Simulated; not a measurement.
# HfO₂: states at the band edges and the Seebeck coefficient

HfO₂ (space group Fm3̄m, No. 225), with a = 5.115 Å. The bands were computed in the unnamed code with LDA on 14 × 14 × 14 k-points. The Boltzmann equation is solved for rigid bands with a constant relaxation time τ. The cell is the measured one.

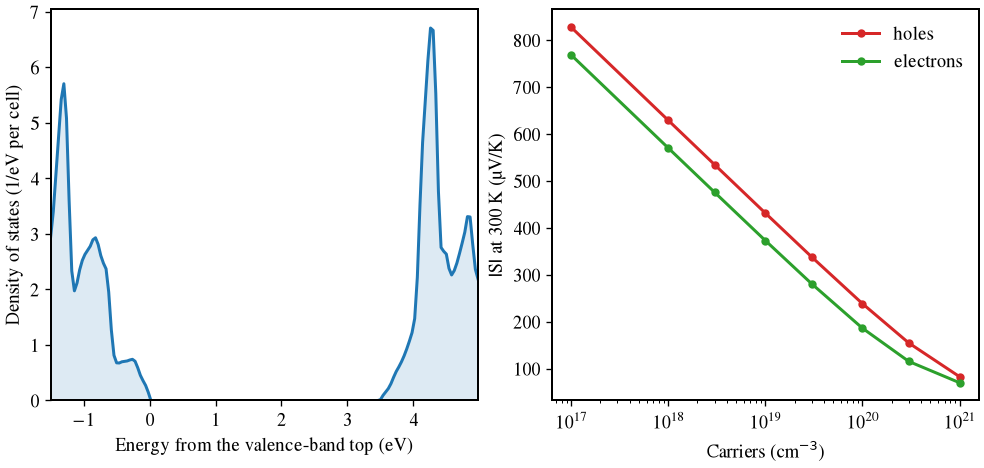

The computed gap is 3.51 eV; gaps from LDA are as a rule too small. Within 0.3 eV of the edges of the gap the cell has 0.15 states below and 0.097 above, both spins counted. Where an edge holds more states, the same number of carriers leaves the Fermi level further out of the band, so |S| is larger for holes: 238 against 186 µV/K for electrons at 10²⁰ cm⁻³. Spin–orbit coupling is left out; it would split the bands at the edges, which can change the curves for holes most. Pure HfO₂ takes this form only at high temperature.

Wall times in the study that this comes from, which may hold more runs than are used here (unnamed code, LDA, HfO2, 3 atoms, cutoff 420 eV), all on 4 threads of Arm Neoverse V1, shared host:

| run | k-mesh | dense mesh | runs | wall time |
| --- | --- | --- | --- | --- |
| SCF | 6×6×6 | – | 1 | 0.53 s |
| SCF | 8×8×8 | – | 1 | 0.8 s |
| SCF, dense-mesh levels and bands, from a saved state | 8×8×8 | 14×14×14 | 1 | 1.5 s |
| SCF and states at listed k-points, from a saved state | 8×8×8 | – | 3 | 0.87 to 2.2 s each |

Each time is that of one step. Some steps read the files of earlier runs, which need not all be listed here.
